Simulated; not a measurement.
**Field-gradient calculation, with input and output: TiO$_{2}$**

- system: TiO$_{2}$ (C2/m, 6 atoms in the cell)
- method: DFT, LDA, PAW with the program's default frozen-core files, scalar-relativistic, no spin polarisation

The structure derives from an entry of the Crystallography Open Database. It belongs to a series of runs on one base structure; here: equal xy, yz and zx shear strains of +1 %, PAW files. Figures and captions count atoms from 1; the log counts them from 0 in places.

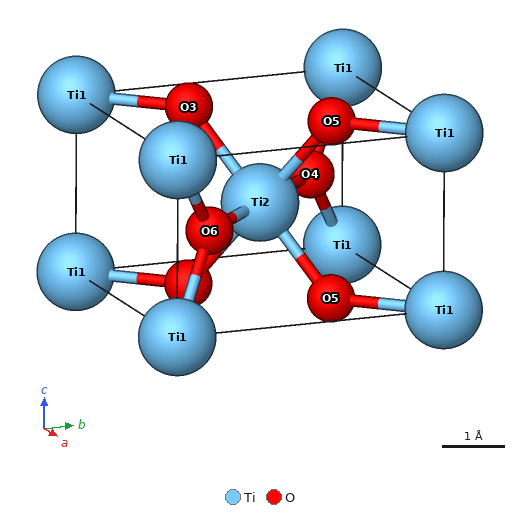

The structure (ball-and-stick view of the cell of the calculation, seen slightly off an axis; atoms are numbered from 1 in the order of the input). Near neighbours in the crystal (not all of them lie inside the picture): Ti has 6 O at 1.93 to 2.00 Å; O has 3 Ti at 1.93 to 2.00 Å.

**Key numbers**

| quantity | value |
| --- | --- |
| outcome | converged |
| space group (tolerance 0.01 Å) | C2/m (12) |
| electrons treated | 48 |
| free energy | −7130.3292 eV |
| Fermi energy | 9.632 eV |
| gap on the k-point mesh | 1.85 eV |
| pressure | −7.84 GPa |
| field gradient V_zz (10²¹ V/m²) | Ti −2.87, Ti −2.58, O 2.29, O 1.94, O 2.29, O 1.94 |
| largest force (length of the vector) | 0.139 eV/Å |
| hardware | 2 threads of Arm Neoverse V2, 128 GiB of memory available, shared host |
| wall time | 8.5 s (CPU time 16 s) |
| peak memory | 0.49 GiB |

**Remarks**

The cell is under a tension of 7.8 GPa at this level, so it is not at its equilibrium volume.

**The input**
```yaml
crystal:
  lattice:
    - [4.594, 0.02297, 0.02297]
    - [0.02297, 4.594, 0.02297]
    - [0.014795, 0.014795, 2.959]
  atoms:
    - { symbol: Ti, position: [0.0, 0.0, 0.0] }
    - { symbol: Ti, position: [0.5, 0.5, 0.5] }
    - { symbol: O, position: [0.306, 0.306, 0.0] }
    - { symbol: O, position: [0.194, 0.806, 0.5] }
    - { symbol: O, position: [0.694, 0.694, 0.0] }
    - { symbol: O, position: [0.806, 0.194, 0.5] }
kpoints:
  mp_grid: { grid: [7, 7, 10] }
scf:
  occupations: { method: fermi_dirac, width: 0.05 }
hamiltonian:
  xc: lda
  pseudopotentials: { kind: paw }
output:
  forces: true
  stress: true
  eigenvalues: true
  efg: { contact_densities: true }
```

Run as:
```bash
dft run input.yaml --threads 2 --pin off --max-ram 8192MiB --backend cpu --events-out ev --progress --plain --runs-dir out
```

**The program's output**
```
Engine: dft, aarch64-unknown-linux-gnu
Pseudopotentials: kind: paw
Pseudopotential: Ti, paw, valence charge 12, recommended cutoff 420 eV (normal), Ti.paw
Pseudopotential: O, paw, valence charge 6, recommended cutoff 420 eV (normal), O.paw
Functional definition: SPW92
  exchange = slater_x
  correlation = pw_c
Crystal: 6 atoms, lattice volume = 62.445 Å³
Basis set: ecut = 420 eV, 1199 PW (Γ)
Bands: 30, of which v1, the nominal top of the filled ones, is band 24 counted from 1 (23 counted from 0)
Symmetry: 4 space group operations
Space group: C2/m (ITA 12), of the structure as read, at distance tolerance 4.0e-5 Å
k-points: 144 of 490
Non-local potential: Ti, projectors of the file, l = 0: 3, l = 1: 2, l = 2: 3, l = 3: 1
Non-local potential: O, projectors of the file, l = 0: 2, l = 1: 2, l = 2: 1
PAW form: soft (Blöchl's): semilocal exchange-correlation on the pseudo side does not see the compensation charge
PAW frozen core: Ti, regenerated for the run's functional, and the local potential with it (the file was generated under x = pbe(κ = 0.804, μ = 0.2195149727645171), c = pbe(β = 0.06672455060314922))
PAW frozen core: O, regenerated for the run's functional, and the local potential with it (the file was generated under x = pbe(κ = 0.804, μ = 0.2195149727645171), c = pbe(β = 0.06672455060314922))
PAW one-centre angular grid: Ti, 590 points (default); XC on 64 Gauss nodes
PAW one-centre angular grid: O, 110 points (default); XC on 64 Gauss nodes
Initial density: superposition of atomic densities (neutral atoms: chi_scale 0, normalization atom), corrected by the library's trained network
Initial wavefunctions: pseudopotential atomic-orbital guess
Functional: x = slater, c = lda
SCF iter   1: F=—  HF=-7130.394319 eV  |F-HF|=—  |Δ(HF+E_count)|=         —  Δρ=2.34e-2  dr2=3.24e-1  ethr=1.77e-3  ⟨swp⟩=5.1  Hψ=17305  notcnv=0
preconditioner: auto → Resta (q_TF=auto, 2.611 Å⁻¹)  ε∞=9.4  [insulator: Δε(μ)=1.599 eV  Ē_g=9.178 eV  σ=0.050 eV  W_gap=1.00  n_scr=18 (ndim 8)  ℏωp=26.6 eV  f_vac=0.017  D(μ)=0.00/eV (n_scr^D=0)  ε∞_Penn≈9.4]
SCF iter   2: F=—  HF=-7130.345249 eV  |F-HF|=—  |Δ(HF+E_count)|=   4.91e-2  Δρ=1.27e-2  dr2=7.87e-2  ethr=6.75e-4  ⟨swp⟩=2.1  Hψ=7761  notcnv=0  defer=139
SCF iter   3: F=—  HF=-7130.330915 eV  |F-HF|=—  |Δ(HF+E_count)|=   1.43e-2  Δρ=3.78e-3  dr2=6.18e-3  ethr=1.64e-4  ⟨swp⟩=2.0  Hψ=6627  notcnv=0  defer=139
SCF iter   4: F=—  HF=-7130.329240 eV  |F-HF|=—  |Δ(HF+E_count)|=   1.68e-3  Δρ=7.91e-4  dr2=3.08e-4  ethr=1.29e-5  ⟨swp⟩=2.0  Hψ=7957  notcnv=0  defer=139
SCF iter   5: F=—  HF=-7130.329208 eV  |F-HF|=—  |Δ(HF+E_count)|=   3.15e-5  Δρ=1.63e-4  dr2=1.84e-5  ethr=6.42e-7  ⟨swp⟩=2.3  Hψ=5967  notcnv=0  defer=139
SCF iter   6: F=—  HF=-7130.329206 eV  |F-HF|=—  |Δ(HF+E_count)|=   2.00e-6  Δρ=9.52e-5  dr2=4.90e-6  ethr=3.83e-8  ⟨swp⟩=2.3  Hψ=6600  notcnv=0  defer=139
SCF iter   7: F=—  HF=-7130.329206 eV  |F-HF|=—  |Δ(HF+E_count)|=   4.82e-7  Δρ=5.24e-5  dr2=1.59e-6  ethr=1.02e-8  ⟨swp⟩=2.0  Hψ=6459  notcnv=0  defer=139
SCF iter   8: F=-7130.329206 eV  HF=-7130.329206 eV  |F-HF|=2.80e-8  |Δ(HF+E_count)|=   2.79e-7  Δρ=1.07e-5  dr2=6.59e-8  ethr=2.08e-10  ⟨swp⟩=6.7  Hψ=17417  notcnv=0
SCF 1 converged in 8 iterations: F = -7130.329206 eV  dr2 = 6.59e-8
  greatest PAW one-centre occupation: 0.999 electrons in one spin orbital (limit 2), on the Ti atom at site 1 (counted from 0), in its partial waves of l = 0
```

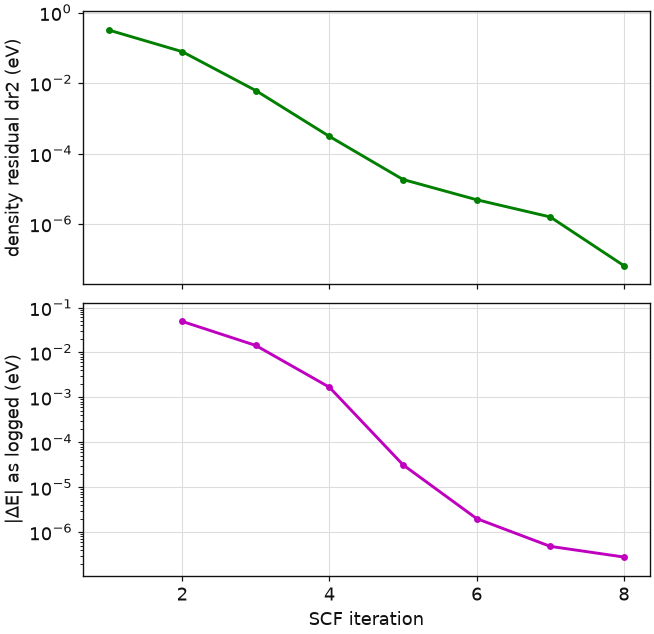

Convergence of the self-consistent field: density residual dr2 and size of the energy change against the SCF iteration. The residual falls at every step.

```
SCF converged after 8 iterations
Free energy (F): -7130.329206 eV
Harris-Foulkes:  -7130.329206 eV  (|F-HF|=2.80e-8)
Internal energy: -7130.329206 eV  (E = F + TS)
E sigma→0 (E₀):  -7130.329206 eV
Fermi energy:    9.632208 eV
--- Per-component energies (eV) ---
  E_band       = -401.426015
  E_kinetic    = 1240.148005
  E_local      = -3094.300305  (includes V_loc(G=0)·N_el)
  E_nonlocal   = 211.639049
  E_hartree    = 1170.223434
  E_xc         = -484.971090
  E_vxc        = -618.357889  (∫ρ·V_xc dr)
  E_paw        = -2580.480039  (= ΣΔE_a)
  E_vpaw       = -481.012658  (= ΣTr[D̂ρ^β])
  E_aug_tail   = 0.010251  (compensation charges beyond the density's cutoff)
  E_ewald      = -3593.638097
  E_core_change = 1.039587  (= ΣΔE_core)
  E_smearing   = -0.000000  (= −TS)
  E_closure    = 0.000000  (closes the sum)
  Σ components = -7130.329206   (vs F -7130.329206, Δ=0.00e0)
--- Forces (eV/Å), atoms counted from 1 ---
  atom   1  Ti     0.00000000     0.00000000     0.00000000
  atom   2  Ti     0.00000000     0.00000000     0.00000000
  atom   3  O     -0.07471944    -0.07471944     0.09075922
  atom   4  O      0.05808861    -0.05808861     0.00000000
  atom   5  O      0.07471944     0.07471944    -0.09075922
  atom   6  O     -0.05808861     0.05808861    -0.00000000
  max |Σ_I F_I| component: 2.08e-17 eV/Å
--- Stress (GPa, compression-positive) ---
       -6.743756      -2.153065      -1.407211
       -2.153065      -6.743756      -1.407211
       -1.407211      -1.407211     -10.033842
  P = ⅓ Tr σ = -7.8405 GPa (-78.405 kbar)
--- PAW observables at the nuclei: V_zz in 10²¹ V/m², potentials from the cell's mean, atoms counted from 1 ---
  atom   1  Ti V_zz =    -2.871788   η = 0.7312   by run symmetry: allowed
            electrostatic potential = -2526.845571 V   contact ρ = 56426.286598 e/Å³
  atom   2  Ti V_zz =    -2.576280   η = 0.0980   by run symmetry: allowed
            electrostatic potential = -2526.894588 V   contact ρ = 56426.347036 e/Å³
  atom   3  O  V_zz =    +2.285706   η = 0.7274   by run symmetry: allowed
            electrostatic potential = -624.246818 V   contact ρ = 2125.256532 e/Å³
  atom   4  O  V_zz =    +1.944142   η = 0.8118   by run symmetry: allowed
            electrostatic potential = -624.214738 V   contact ρ = 2125.245535 e/Å³
  atom   5  O  V_zz =    +2.285706   η = 0.7274   by run symmetry: allowed
            electrostatic potential = -624.246818 V   contact ρ = 2125.256532 e/Å³
  atom   6  O  V_zz =    +1.944142   η = 0.8118   by run symmetry: allowed
            electrostatic potential = -624.214738 V   contact ρ = 2125.245535 e/Å³
--- Band table (eV; the first three rows and the last of 144) ---
  k-point 0: bands = ["-47.4997", "-47.4540", "-24.1459", "-24.1068", "-23.9513", "-23.9502", "-23.9363", "-23.8767", "-9.1924", "-7.9671", "-7.2055", "-7.1468", "2.9033", "3.3579", "3.7420", "4.8011", "4.9557", "6.1386", "6.2138", "6.7684", "8.0517", "8.3041", "8.3321", "8.7366", "10.5875", "10.9004", "11.1349", "11.1952", "11.2258", "13.1772"]
  k-point 1: bands = ["-47.4954", "-47.4501", "-24.1337", "-24.0959", "-23.9830", "-23.9487", "-23.9485", "-23.9239", "-9.0816", "-7.9022", "-7.2607", "-7.1990", "3.0517", "3.4733", "3.8588", "4.6961", "4.8236", "6.3597", "6.4205", "6.4539", "7.6194", "8.0956", "8.1212", "8.6943", "10.8500", "11.0029", "11.0588", "11.3357", "11.3629", "13.2499"]
  k-point 2: bands = ["-47.4840", "-47.4398", "-24.1041", "-24.1006", "-24.0673", "-24.0451", "-23.9452", "-23.9419", "-8.7791", "-7.7425", "-7.4044", "-7.3351", "3.4569", "3.7799", "4.2032", "4.5715", "4.6650", "5.7527", "6.7255", "6.7523", "6.8115", "7.5819", "7.5947", "8.4905", "10.9338", "11.1898", "11.3311", "11.6718", "11.6926", "13.0065"]
  k-point 143: bands = ["-47.4539", "-47.4126", "-24.4107", "-24.3526", "-23.9863", "-23.9821", "-23.9641", "-23.9345", "-7.9363", "-7.7898", "-7.4956", "-7.4710", "3.7689", "3.9786", "4.1849", "4.3329", "5.1364", "5.3028", "6.0447", "6.0549", "7.3846", "7.4714", "7.9989", "8.0476", "11.1011", "11.2562", "11.8740", "11.9479", "11.9502", "12.1837"]
```

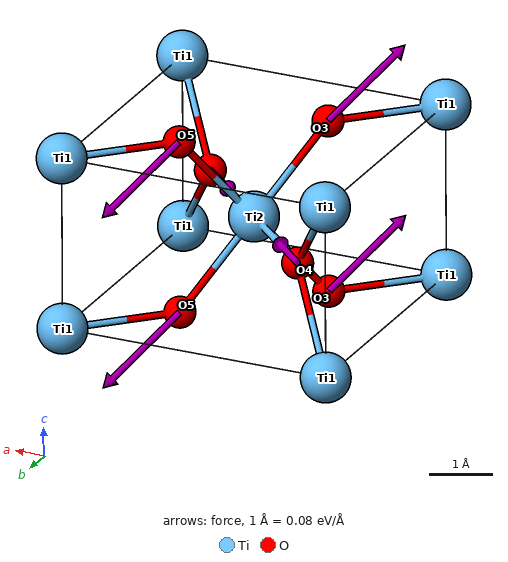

Forces on the atoms as pink arrows (ball-and-stick view of the cell of the calculation, seen at an oblique angle; atoms are numbered from 1 in the order of the input). The largest act on O3, O5 (0.14 eV/Å); O4, O6 (0.08 eV/Å). The geometry is not a stationary point of this energy.

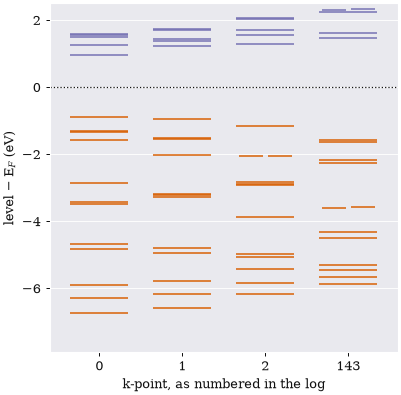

Kohn–Sham levels near the Fermi level (dotted) at the few k-points that the log prints; levels within 0.02 eV of each other stand side by side. Among these points the highest filled and lowest empty levels are 1.85 eV apart, which is the gap on the mesh.
